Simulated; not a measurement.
# SrBr3: structure types compared, part 2 of 4

2 trial structures of SrBr3 are relaxed, then compared.

DFT PBE, scalar-relativistic, plane waves, PAW. Earlier steps stand in the parts before.

## (3) The relaxation (candidate A)

input.yaml reads:

```yaml
crystal:
  lattice:
    - [6.7640622058, 0.0, 0.0]
    - [-3.3820311029, 5.857849703, 0.0]
    - [0.0, 0.0, 6.024258]
  atoms:
    - { symbol: Sr, position: [0.66666667, 0.33333333, 0.25] }
    - { symbol: Sr, position: [0.33333333, 0.66666667, 0.75] }
    - { symbol: Br, position: [0.345394, 0.172697, 0.75] }
    - { symbol: Br, position: [0.827303, 0.172697, 0.75] }
    - { symbol: Br, position: [0.827303, 0.654606, 0.75] }
    - { symbol: Br, position: [0.654606, 0.827303, 0.25] }
    - { symbol: Br, position: [0.172697, 0.827303, 0.25] }
    - { symbol: Br, position: [0.172697, 0.345394, 0.25] }
basis:
  ecutwfc: 420
kpoints:
  mp_grid: { grid: [6, 6, 6] }
hamiltonian:
  xc: pbe
scf:
  occupations: { method: gaussian, width: 0.1 }
output:
  forces: true
  stress: true
  eigenvalues: true
relax:
  adjacent_minimum: "off"
  f_tol: 0.01
  max_steps: 80
  cell: { stress_tol: 0.05 }
```

Launch:

```console
dft run input.yaml --threads 1 --pin off --max-ram 2560MiB --backend cpu --events-out ev --progress --plain --runs-dir out
```

Log:

```text
Warning: RAYON_NUM_THREADS=1 ignored (pool sized by the plan → 1); use --threads N
Engine: dft, aarch64-unknown-linux-gnu
Pseudopotentials: kind: paw
Pseudopotential: Sr, paw, valence charge 10, recommended cutoff 420 eV (normal), Sr.paw
Pseudopotential: Br, paw, valence charge 7, recommended cutoff 420 eV (normal), Br.paw
Functional definition: PBE
  parameter kappa = 0.804
  parameter beta = 0.06672455060314922
  exchange = pbe_x(kappa = kappa, mu = beta*pi^2/3)
  correlation = pbe_c(beta = beta)
Crystal: 8 atoms, lattice volume = 238.698 Å³
Basis set: ecut = 420 eV, 4665 PW (Γ), exchange–correlation on 96×96×90 points (8 copies of the dense FFT grid, shifted against one another)
Bands: 39, of which v1, the nominal top of the filled ones, is band 31 counted from 1 (30 counted from 0)
Symmetry: 24 space group operations
Space group: P63/mmc (ITA 194), of the structure as read, at distance tolerance 6.2e-5 Å
k-points: 28 of 216
Non-local potential: Sr, projectors of the file, l = 0: 3, l = 1: 2, l = 2: 2
Non-local potential: Br, projectors of the file, l = 0: 2, l = 1: 2, l = 2: 2
PAW form: soft (Blöchl's): semilocal exchange-correlation on the pseudo side does not see the compensation charge
PAW one-centre angular grid: Sr, 110 points (default); XC on 64 Gauss nodes
PAW one-centre angular grid: Br, 110 points (default); XC on 64 Gauss nodes
Initial density: superposition of atomic densities (neutral atoms: chi_scale 0, normalization atom), corrected by the library's trained network
Initial wavefunctions: pseudopotential atomic-orbital guess
Functional: x = pbe(κ = 0.804, μ = 0.2195149727645171), c = pbe(β = 0.06672455060314922)
SCF iter   1: F=—  HF=-23797.833570 eV  |F-HF|=—  |Δ(HF+E_count)|=         —  Δρ=1.94e-3  dr2=9.08e-3  ethr=1.77e-3  ⟨swp⟩=11.7  Hψ=6657  notcnv=0  defer=19
preconditioner: auto → Kerker (q_TF=auto, 2.179 Å⁻¹)  [metal: Δε(μ)=0.012 eV  Ē_g=11.878 eV  σ=0.100 eV  W_gap=0.07  n_scr=46 (ndim 8)  ℏωp=18.3 eV  f_vac=0.001  D(μ)=10.67/eV (n_scr^D=94)]
SCF iter   2: F=—  HF=-23797.835778 eV  |F-HF|=—  |Δ(HF+E_count)|=   2.21e-3  Δρ=1.05e-3  dr2=3.42e-3  ethr=1.47e-5  ⟨swp⟩=3.5  Hψ=2544  notcnv=0  defer=29
SCF iter   3: F=—  HF=-23797.835036 eV  |F-HF|=—  |Δ(HF+E_count)|=   7.41e-4  Δρ=1.64e-4  dr2=2.16e-4  ethr=5.51e-6  ⟨swp⟩=2.1  Hψ=1615  notcnv=0  defer=29
SCF iter   4: F=—  HF=-23797.834986 eV  |F-HF|=—  |Δ(HF+E_count)|=   5.03e-5  Δρ=6.72e-5  dr2=3.32e-5  ethr=3.48e-7  ⟨swp⟩=2.5  Hψ=1810  notcnv=0  defer=29
SCF iter   5: F=—  HF=-23797.834843 eV  |F-HF|=—  |Δ(HF+E_count)|=   1.43e-4  Δρ=2.25e-5  dr2=2.55e-6  ethr=5.35e-8  ⟨swp⟩=2.0  Hψ=1473  notcnv=0  defer=29
SCF iter   6: F=—  HF=-23797.834845 eV  |F-HF|=—  |Δ(HF+E_count)|=   1.78e-6  Δρ=6.40e-6  dr2=2.83e-7  ethr=4.11e-9  ⟨swp⟩=2.0  Hψ=1534  notcnv=0  defer=29
SCF iter   7: F=-23797.834845 eV  HF=-23797.834845 eV  |F-HF|=1.27e-8  |Δ(HF+E_count)|=   2.17e-7  Δρ=2.10e-6  dr2=2.13e-8  ethr=1.61e-10  ⟨swp⟩=12.6  Hψ=5712  notcnv=0
SCF 1 converged in 7 iterations: F = -23797.834845 eV  dr2 = 2.13e-8
relax step   1: F+E_penalty+E_count = -23797.83484497 eV  Δ(F+E_penalty+E_count) = +0.000e0 eV  max|allowed force component| = 3.787e-2 eV/Å  Δτ_max = 0.0000 Å  P = -0.292 GPa  Ω = 238.698 Å³  (7 SCF iters, dr2 threshold 1.00e-7 eV, accepted)
Crystal: 8 atoms, lattice volume = 236.673 Å³
Basis set: ecut = 420 eV, 4641 PW (Γ), exchange–correlation on 96×96×90 points (8 copies of the dense FFT grid, shifted against one another)
Initial density: handed on by an earlier stage of this run
Initial wavefunctions: those handed on with the density
iter 1 solved again at ethr=2.49e-6 eV; its pass at ethr=3.10e-3 eV (dr2=1.55e-3 eV) is discarded
SCF iter   1: F=—  HF=-23797.839937 eV  |F-HF|=—  |Δ(HF+E_count)|=         —  Δρ=3.93e-4  dr2=1.50e-3  ethr=2.49e-6  ⟨swp⟩=3.1  Hψ=6107  notcnv=0
preconditioner: auto → Kerker (q_TF=auto, 2.182 Å⁻¹)  [metal: Δε(μ)=0.010 eV  Ē_g=11.873 eV  σ=0.100 eV  W_gap=0.06  n_scr=46 (ndim 8)  ℏωp=18.4 eV  f_vac=0.000  D(μ)=10.39/eV (n_scr^D=82)]
SCF iter   2: F=—  HF=-23797.839677 eV  |F-HF|=—  |Δ(HF+E_count)|=   2.60e-4  Δρ=2.69e-4  dr2=8.13e-4  ethr=2.42e-6  ⟨swp⟩=1.0  Hψ=1092  notcnv=0
SCF iter   3: F=—  HF=-23797.839386 eV  |F-HF|=—  |Δ(HF+E_count)|=   2.91e-4  Δρ=9.15e-5  dr2=8.37e-5  ethr=1.31e-6  ⟨swp⟩=2.0  Hψ=1494  notcnv=0
SCF iter   4: F=—  HF=-23797.839223 eV  |F-HF|=—  |Δ(HF+E_count)|=   1.63e-4  Δρ=2.10e-5  dr2=1.43e-6  ethr=1.35e-7  ⟨swp⟩=2.2  Hψ=1645  notcnv=0
iter 5 did not close the SCF: its close was put off for the readings that it lacked (scf_convergence_deferred on its scf_iter line)
SCF iter   5: F=-23797.839226 eV  HF=-23797.839226 eV  |F-HF|=3.14e-7  |Δ(HF+E_count)|=   2.46e-6  Δρ=7.34e-6  dr2=2.92e-7  ethr=2.30e-9  ⟨swp⟩=2.3  Hψ=1831  notcnv=0
SCF iter   6: F=-23797.839226 eV  HF=-23797.839226 eV  |F-HF|=1.29e-8  |Δ(HF+E_count)|=   4.16e-7  Δρ=2.02e-6  dr2=1.93e-8  ethr=4.72e-10  ⟨swp⟩=5.5  Hψ=5540  notcnv=0
SCF 2 converged in 6 iterations: F = -23797.839226 eV  dr2 = 1.93e-8
relax step   2: F+E_penalty+E_count = -23797.83922620 eV  Δ(F+E_penalty+E_count) = -4.381e-3 eV  max|allowed force component| = 7.875e-3 eV/Å  Δτ_max = 0.0078 Å  P = -0.076 GPa  Ω = 236.673 Å³  energy of the carried Pulay correction = +1.198e-4 eV  (6 SCF iters, dr2 threshold 3.53e-7 eV, accepted)
Crystal: 8 atoms, lattice volume = 235.678 Å³
Basis set: ecut = 420 eV, 4581 PW (Γ), exchange–correlation on 96×96×90 points (8 copies of the dense FFT grid, shifted against one another)
iter 1 solved again at ethr=9.98e-7 eV; its pass at ethr=3.10e-3 eV (dr2=6.19e-4 eV) is discarded
SCF iter   1: F=—  HF=-23797.840891 eV  |F-HF|=—  |Δ(HF+E_count)|=         —  Δρ=2.66e-4  dr2=3.58e-4  ethr=9.98e-7  ⟨swp⟩=3.0  Hψ=6316  notcnv=0
preconditioner: auto → Kerker (q_TF=auto, 2.184 Å⁻¹)  [metal: Δε(μ)=0.006 eV  Ē_g=11.888 eV  σ=0.100 eV  W_gap=0.03  n_scr=46 (ndim 8)  ℏωp=18.4 eV  f_vac=0.000  D(μ)=10.15/eV (n_scr^D=70)]
SCF iter   2: F=—  HF=-23797.840827 eV  |F-HF|=—  |Δ(HF+E_count)|=   6.34e-5  Δρ=1.83e-4  dr2=1.98e-4  ethr=5.77e-7  ⟨swp⟩=1.0  Hψ=1092  notcnv=0
SCF iter   3: F=—  HF=-23797.840770 eV  |F-HF|=—  |Δ(HF+E_count)|=   5.72e-5  Δρ=5.10e-5  dr2=1.55e-5  ethr=3.19e-7  ⟨swp⟩=2.2  Hψ=1967  notcnv=0
SCF iter   4: F=—  HF=-23797.840640 eV  |F-HF|=—  |Δ(HF+E_count)|=   1.30e-4  Δρ=1.82e-5  dr2=1.16e-6  ethr=2.50e-8  ⟨swp⟩=2.6  Hψ=1867  notcnv=0
SCF iter   5: F=—  HF=-23797.840640 eV  |F-HF|=—  |Δ(HF+E_count)|=   1.91e-7  Δρ=5.59e-6  dr2=1.74e-7  ethr=1.88e-9  ⟨swp⟩=2.5  Hψ=1986  notcnv=0
SCF iter   6: F=-23797.840640 eV  HF=-23797.840640 eV  |F-HF|=4.42e-9  |Δ(HF+E_count)|=   1.07e-7  Δρ=1.54e-6  dr2=1.33e-8  ethr=9.98e-11  ⟨swp⟩=7.5  Hψ=5306  notcnv=0
SCF 3 converged in 6 iterations: F = -23797.840640 eV  dr2 = 1.33e-8
relax step   3: F+E_penalty+E_count = -23797.84063969 eV  Δ(F+E_penalty+E_count) = -1.413e-3 eV  max|allowed force component| = 4.775e-3 eV/Å  Δτ_max = 0.0042 Å  P = +0.062 GPa  Ω = 235.678 Å³  energy of the carried Pulay correction = +1.790e-4 eV  (6 SCF iters, dr2 threshold 6.19e-8 eV, accepted)
Crystal: 8 atoms, lattice volume = 236.040 Å³
Basis set: ecut = 420 eV, 4617 PW (Γ), exchange–correlation on 96×96×90 points (8 copies of the dense FFT grid, shifted against one another)
iter 1 solved again at ethr=4.46e-7 eV; its pass at ethr=3.10e-3 eV (dr2=2.76e-4 eV) is discarded
SCF iter   1: F=—  HF=-23797.841161 eV  |F-HF|=—  |Δ(HF+E_count)|=         —  Δρ=2.02e-4  dr2=1.63e-4  ethr=4.46e-7  ⟨swp⟩=3.0  Hψ=6197  notcnv=0
preconditioner: auto → Kerker (q_TF=auto, 2.183 Å⁻¹)  [metal: Δε(μ)=0.003 eV  Ē_g=11.887 eV  σ=0.100 eV  W_gap=0.02  n_scr=46 (ndim 8)  ℏωp=18.4 eV  f_vac=0.000  D(μ)=10.05/eV (n_scr^D=70)]
SCF iter   2: F=—  HF=-23797.841139 eV  |F-HF|=—  |Δ(HF+E_count)|=   2.20e-5  Δρ=1.29e-4  dr2=7.74e-5  ethr=2.63e-7  ⟨swp⟩=1.0  Hψ=1092  notcnv=0
SCF iter   3: F=—  HF=-23797.841129 eV  |F-HF|=—  |Δ(HF+E_count)|=   1.02e-5  Δρ=3.32e-5  dr2=3.01e-6  ethr=1.25e-7  ⟨swp⟩=2.5  Hψ=1892  notcnv=0
SCF iter   4: F=—  HF=-23797.840989 eV  |F-HF|=—  |Δ(HF+E_count)|=   1.40e-4  Δρ=8.11e-6  dr2=3.70e-7  ethr=4.86e-9  ⟨swp⟩=2.1  Hψ=1800  notcnv=0
SCF iter   5: F=—  HF=-23797.840989 eV  |F-HF|=—  |Δ(HF+E_count)|=   5.31e-8  Δρ=2.51e-6  dr2=4.60e-8  ethr=5.97e-10  ⟨swp⟩=2.0  Hψ=1603  notcnv=0
SCF iter   6: F=-23797.840989 eV  HF=-23797.840989 eV  |F-HF|=1.78e-10  |Δ(HF+E_count)|=   6.57e-9  Δρ=8.30e-7  dr2=5.21e-9  ethr=6.76e-11  ⟨swp⟩=7.3  Hψ=5041  notcnv=0
SCF 4 converged in 6 iterations: F = -23797.840989 eV  dr2 = 5.21e-9
relax step   4: F+E_penalty+E_count = -23797.84098868 eV  Δ(F+E_penalty+E_count) = -3.490e-4 eV  max|allowed force component| = 1.073e-2 eV/Å  Δτ_max = 0.0040 Å  P = +0.026 GPa  Ω = 236.040 Å³  energy of the carried Pulay correction = +1.575e-4 eV  (6 SCF iters, dr2 threshold 4.19e-8 eV, accepted)
Crystal: 8 atoms, lattice volume = 236.298 Å³
iter 1 solved again at ethr=2.19e-7 eV; its pass at ethr=3.10e-3 eV (dr2=1.36e-4 eV) is discarded
SCF iter   1: F=—  HF=-23797.841242 eV  |F-HF|=—  |Δ(HF+E_count)|=         —  Δρ=1.10e-4  dr2=1.13e-4  ethr=2.19e-7  ⟨swp⟩=3.0  Hψ=5990  notcnv=0
preconditioner: auto → Kerker (q_TF=auto, 2.183 Å⁻¹)  [metal: Δε(μ)=0.017 eV  Ē_g=11.867 eV  σ=0.100 eV  W_gap=0.10  n_scr=46 (ndim 8)  ℏωp=18.4 eV  f_vac=0.000  D(μ)=10.02/eV (n_scr^D=70)]
SCF iter   2: F=—  HF=-23797.841223 eV  |F-HF|=—  |Δ(HF+E_count)|=   1.88e-5  Δρ=7.20e-5  dr2=5.67e-5  ethr=1.82e-7  ⟨swp⟩=1.0  Hψ=1092  notcnv=0
SCF iter   3: F=—  HF=-23797.841202 eV  |F-HF|=—  |Δ(HF+E_count)|=   2.18e-5  Δρ=2.25e-5  dr2=2.67e-6  ethr=9.14e-8  ⟨swp⟩=2.0  Hψ=1556  notcnv=0
SCF iter   4: F=—  HF=-23797.841075 eV  |F-HF|=—  |Δ(HF+E_count)|=   1.27e-4  Δρ=5.72e-6  dr2=2.36e-7  ethr=4.30e-9  ⟨swp⟩=2.8  Hψ=1978  notcnv=0
SCF iter   5: F=—  HF=-23797.841075 eV  |F-HF|=—  |Δ(HF+E_count)|=   6.73e-8  Δρ=2.21e-6  dr2=2.41e-8  ethr=3.81e-10  ⟨swp⟩=2.0  Hψ=1576  notcnv=0
SCF iter   6: F=-23797.841075 eV  HF=-23797.841075 eV  |F-HF|=1.34e-9  |Δ(HF+E_count)|=   2.37e-8  Δρ=6.52e-7  dr2=1.59e-9  ethr=1.63e-11  ⟨swp⟩=6.9  Hψ=5126  notcnv=0
SCF 5 converged in 6 iterations: F = -23797.841075 eV  dr2 = 1.59e-9
relax step   5: F+E_penalty+E_count = -23797.84107497 eV  Δ(F+E_penalty+E_count) = -8.629e-5 eV  max|allowed force component| = 2.424e-3 eV/Å  Δτ_max = 0.0012 Å  P = +0.013 GPa  Ω = 236.298 Å³  energy of the carried Pulay correction = +1.421e-4 eV  (6 SCF iters, dr2 threshold 1.01e-8 eV, accepted)
Basis set: ecut = 420 eV, 4617 PW (Γ), exchange–correlation on 90×90×90 points (8 copies of the dense FFT grid, shifted against one another)
Initial wavefunctions: pseudopotential atomic-orbital guess (no wavefunctions were taken with the density)
iter 1 solved again at ethr=5.41e-8 eV; its pass at ethr=3.10e-3 eV (dr2=3.36e-5 eV) is discarded
SCF iter   1: F=—  HF=-23797.841046 eV  |F-HF|=—  |Δ(HF+E_count)|=         —  Δρ=8.66e-6  dr2=2.31e-8  ethr=5.41e-8  ⟨swp⟩=5.9  Hψ=10921  notcnv=0
preconditioner: auto → Kerker (q_TF=auto, 2.183 Å⁻¹)  [metal: Δε(μ)=0.017 eV  Ē_g=11.865 eV  σ=0.100 eV  W_gap=0.10  n_scr=46 (ndim 8)  ℏωp=18.4 eV  f_vac=0.000  D(μ)=10.01/eV (n_scr^D=70)]
SCF iter   2: F=—  HF=-23797.840906 eV  |F-HF|=—  |Δ(HF+E_count)|=   1.39e-4  Δρ=4.64e-6  dr2=6.98e-9  ethr=3.73e-11  ⟨swp⟩=3.3  Hψ=2427  notcnv=0
SCF iter   3: F=—  HF=-23797.840906 eV  |F-HF|=—  |Δ(HF+E_count)|=   5.34e-8  Δρ=2.79e-7  dr2=2.30e-10  ethr=1.13e-11  ⟨swp⟩=2.0  Hψ=1734  notcnv=0
iter 4 did not close the SCF: its close was put off for the readings that it lacked (scf_convergence_deferred on its scf_iter line)
SCF iter   4: F=-23797.840906 eV  HF=-23797.840906 eV  |F-HF|=2.55e-11  |Δ(HF+E_count)|=  1.60e-10  Δρ=1.27e-7  dr2=7.36e-11  ethr=1.00e-12  ⟨swp⟩=1.0  Hψ=1092  notcnv=0
iter 5 did not close the SCF: its close was put off for the readings that it lacked (scf_convergence_deferred on its scf_iter line)
SCF iter   5: F=-23797.840906 eV  HF=-23797.840906 eV  |F-HF|=7.28e-12  |Δ(HF+E_count)|=  5.09e-11  Δρ=3.69e-8  dr2=4.37e-12  ethr=1.00e-12  ⟨swp⟩=1.0  Hψ=1092  notcnv=0
iter 6 did not close the SCF: its close was put off for the readings that it lacked (scf_convergence_deferred on its scf_iter line)
SCF iter   6: F=-23797.840906 eV  HF=-23797.840906 eV  |F-HF|=3.64e-12  |Δ(HF+E_count)|=  7.28e-12  Δρ=9.69e-9  dr2=5.70e-13  ethr=1.00e-12  ⟨swp⟩=1.0  Hψ=1092  notcnv=0
iter 7 did not close the SCF: its close was put off for the readings that it lacked (scf_convergence_deferred on its scf_iter line)
SCF iter   7: F=-23797.840906 eV  HF=-23797.840906 eV  |F-HF|=0.00e0  |Δ(HF+E_count)|=  7.28e-12  Δρ=4.44e-9  dr2=1.11e-13  ethr=1.00e-12  ⟨swp⟩=1.0  Hψ=1092  notcnv=0
SCF iter   8: F=-23797.840906 eV  HF=-23797.840906 eV  |F-HF|=0.00e0  |Δ(HF+E_count)|=  1.09e-11  Δρ=1.81e-9  dr2=2.94e-15  ethr=1.00e-12  ⟨swp⟩=3.8  Hψ=3546  notcnv=0
SCF 6 converged in 8 iterations: F = -23797.840906 eV  dr2 = 2.94e-15
relax step   6: F+E_penalty+E_count = -23797.84090648 eV  Δ(F+E_penalty+E_count) = +1.685e-4 eV  max|allowed force component| = 2.411e-3 eV/Å  Δτ_max = 0.0000 Å  P = +0.013 GPa  Ω = 236.298 Å³  stress off target by 2.00e-2 GPa  SCF on the basis re-selected at this cell (its energy is not comparable with the rows above)  (8 SCF iters)
basis re-selected at this cell: Δ(F+E_penalty+E_count) = +1.685e-4 eV, ΔP = +0.000 GPa vs the last step (what re-selecting the basis moved, of the pressure what is left beyond the Pulay correction that the steps carried, after the strain that the cell walked since its last selection, with what the two solves' SCF thresholds leave and, on support functions, any second-order correction that the steps lacked; it is no measure of the basis error at this ecutwfc). The dense FFT grid was sized anew with the basis: this SCF ran on 45×45×45 points, the steps before it on 48×48×45, so part of this shift can come from that change (see relax.cell in the input reference). This SCF's stress stands 2.00e-2 GPa from its target on what of the cell is left free (relax.cell.stress_tol is 5.00e-2 GPa) and its largest allowed force component is 2.41e-3 eV/Å (relax.f_tol is 1.00e-2 eV/Å): within both
SCF converged after 8 iterations
Free energy (F): -23797.840906 eV
Harris-Foulkes:  -23797.840906 eV  (|F-HF|=0.00e0)
Internal energy: -23797.790833 eV  (E = F + TS)
E sigma→0 (E₀):  -23797.815870 eV
Entropy (-TS):   -0.050073 eV (-6.259 meV/atom)
Fermi energy:    4.782627 eV
--- Per-component energies (eV) ---
  E_band       = -276.659254
  E_kinetic    = 1284.241595
  E_local      = -2391.263200  (includes V_loc(G=0)·N_el)
  E_nonlocal   = 824.655773
  E_hartree    = 549.352397
  E_xc         = -1930.272713
  E_vxc        = -941.343061  (∫ρ·V_xc dr)
  E_paw        = -18869.734281  (= ΣΔE_a)
  E_vpaw       = -151.655152  (= ΣTr[D̂ρ^β])
  E_aug_tail   = -0.000003  (compensation charges beyond the density's cutoff)
  E_ewald      = -3264.770401
  E_smearing   = -0.050073  (= −TS)
  E_closure    = 0.000000  (closes the sum)
  Σ components = -23797.840906   (vs F -23797.840906, Δ=0.00e0)
--- Forces (eV/Å), atoms counted from 1 ---
  atom   1  Sr    -0.00000000     0.00000000     0.00000000
  atom   2  Sr    -0.00000000    -0.00000000     0.00000000
  atom   3  Br    -0.00208833    -0.00120570     0.00000000
  atom   4  Br     0.00208833    -0.00120570     0.00000000
  atom   5  Br    -0.00000000     0.00241140     0.00000000
  atom   6  Br     0.00208833     0.00120570     0.00000000
  atom   7  Br    -0.00208833     0.00120570     0.00000000
  atom   8  Br    -0.00000000    -0.00241140     0.00000000
  max |Σ_I F_I| component: 1.73e-18 eV/Å
--- Stress (GPa, compression-positive) ---
        0.019990      -0.000000       0.000000
        0.000000       0.019990       0.000000
        0.000000       0.000000      -0.000454
  P = ⅓ Tr σ = 0.0132 GPa (0.132 kbar)
--- Band table (eV; the first three rows and the last of 28) ---
  k-point 0: bands = ["-30.1578", "-30.1558", "-12.1241", "-12.1184", "-12.1184", "-12.0986", "-12.0975", "-12.0975", "-9.7471", "-9.2078", "-8.8045", "-8.8045", "-8.5535", "-8.5535", "0.6767", "1.2281", "1.2310", "1.6746", "1.6746", "2.0805", "2.0805", "2.6608", "2.6608", "3.6679", "3.6679", "3.7609", "3.9238", "4.5439", "4.9743", "4.9743", "5.0471", "5.0471", "8.1802", "8.9983", "9.1699", "9.1699", "9.4973", "9.4973", "9.7604"]
  k-point 1: bands = ["-30.1576", "-30.1559", "-12.1275", "-12.1163", "-12.1163", "-12.1060", "-12.0982", "-12.0982", "-9.7043", "-9.2371", "-8.7899", "-8.7899", "-8.5727", "-8.5727", "0.7222", "1.0333", "1.5288", "1.5995", "1.5995", "1.9500", "1.9500", "2.8775", "2.8775", "3.5896", "3.8002", "3.8002", "3.8071", "4.4838", "4.9765", "4.9765", "5.0360", "5.0360", "8.5019", "8.9428", "9.1064", "9.1064", "9.2296", "9.2296", "9.9331"]
  k-point 2: bands = ["-30.1573", "-30.1563", "-12.1332", "-12.1214", "-12.1111", "-12.1111", "-12.1006", "-12.1006", "-9.5924", "-9.3225", "-8.7486", "-8.7486", "-8.6233", "-8.6233", "0.8284", "0.9593", "1.5197", "1.5197", "1.7172", "1.7172", "1.8775", "2.9219", "3.3368", "3.3368", "3.9371", "3.9391", "3.9391", "4.3262", "4.9832", "4.9832", "5.0121", "5.0121", "8.8415", "8.8415", "8.9345", "8.9549", "9.3304", "9.3304", "9.7463"]
  k-point 27: bands = ["-30.1567", "-30.1567", "-12.1651", "-12.1651", "-12.1256", "-12.1256", "-12.0927", "-12.0927", "-9.1309", "-9.1309", "-8.9585", "-8.9585", "-8.6937", "-8.6937", "1.2670", "1.2670", "1.8478", "1.8478", "1.9976", "1.9976", "2.8073", "2.8073", "2.8211", "2.8211", "3.1627", "3.1627", "3.6830", "3.6830", "4.0873", "4.0873", "4.3739", "4.3739", "9.9576", "9.9576", "10.0139", "10.0139", "10.2151", "10.2151", "10.2486"]
--- Relaxed structure (5 steps of the walk, 5 accepted, 1 SCFs on fresh bases) ---
  F+E_penalty+E_count = -23797.84090648 eV   max|allowed force component| = 2.411e-3 eV/Å   (the final SCF, on the basis selected at the relaxed cell)
  cell:  # Å, volume = 236.2979 Å³
    - [6.703699470626714, 0.0, 0.0]
    - [-3.351849735313357, 5.805574040899027, 0.0]
    - [0.0, 0.0, 6.071557807847047]
  atoms:
    - { symbol: Sr, position: [0.6666666666666666, 0.33333333333333326, 0.24999999999999994] }
    - { symbol: Sr, position: [0.33333333333333326, 0.6666666666666665, 0.7499999999999998] }
    - { symbol: Br, position: [0.34286278364677186, 0.17143139182338596, 0.7499999999999998] }
    - { symbol: Br, position: [0.8285686081766139, 0.17143139182338596, 0.7499999999999998] }
    - { symbol: Br, position: [0.8285686081766139, 0.657137216353228, 0.7499999999999998] }
    - { symbol: Br, position: [0.6571372163532281, 0.8285686081766138, 0.24999999999999994] }
    - { symbol: Br, position: [0.17143139182338576, 0.8285686081766138, 0.24999999999999994] }
    - { symbol: Br, position: [0.17143139182338596, 0.3428627836467719, 0.24999999999999994] }
```

Run time: 90 s. Hardware: 1 thread of Arm Neoverse V1, shared host; peak memory 0.54 GiB.

Relaxation path:

```csv
step,E - E(step 1) (eV/cell),largest force component (eV/Å),pressure (GPa),volume (Å³)
1,0.0000,0.0379,-0.29,238.70
2,-0.0044,0.0079,-0.08,236.67
3,-0.0058,0.0048,0.06,235.68
4,-0.0061,0.0107,0.03,236.04
5,-0.0062,0.0024,0.01,236.30
6,-0.0061,0.0024,0.01,236.30
```

Step 1 is the start. Step 6 repeats the geometry before it on a plane-wave basis chosen anew for that cell, so its energy need not be comparable with the rows above.

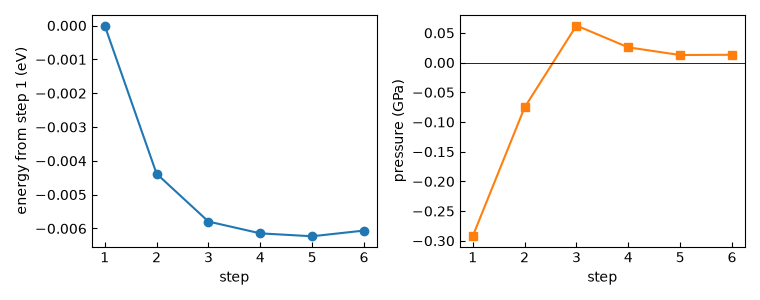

Energy and pressure along the relaxation.

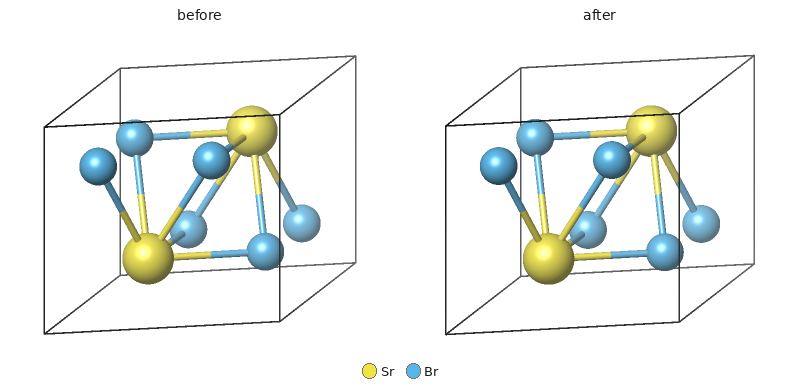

Before and after, at one scale. The change is too small to see at this scale.

|  | before | after | change |
| --- | --- | --- | --- |
| a (Å) | 6.764 | 6.704 | -0.9 % |
| b (Å) | 6.764 | 6.704 | -0.9 % |
| c (Å) | 6.024 | 6.072 | +0.8 % |
| volume (Å³/atom) | 29.84 | 29.54 | -1.0 % |
| shortest distance (Å) | 3.260 | 3.256 | -0.1 % |
| space group (0.01 Å) | P6_3/mmc | P6_3/mmc | same |

The run keeps the 24 symmetry operations of the start, so it could not have lowered the symmetry.

[end of part 2 of 4]
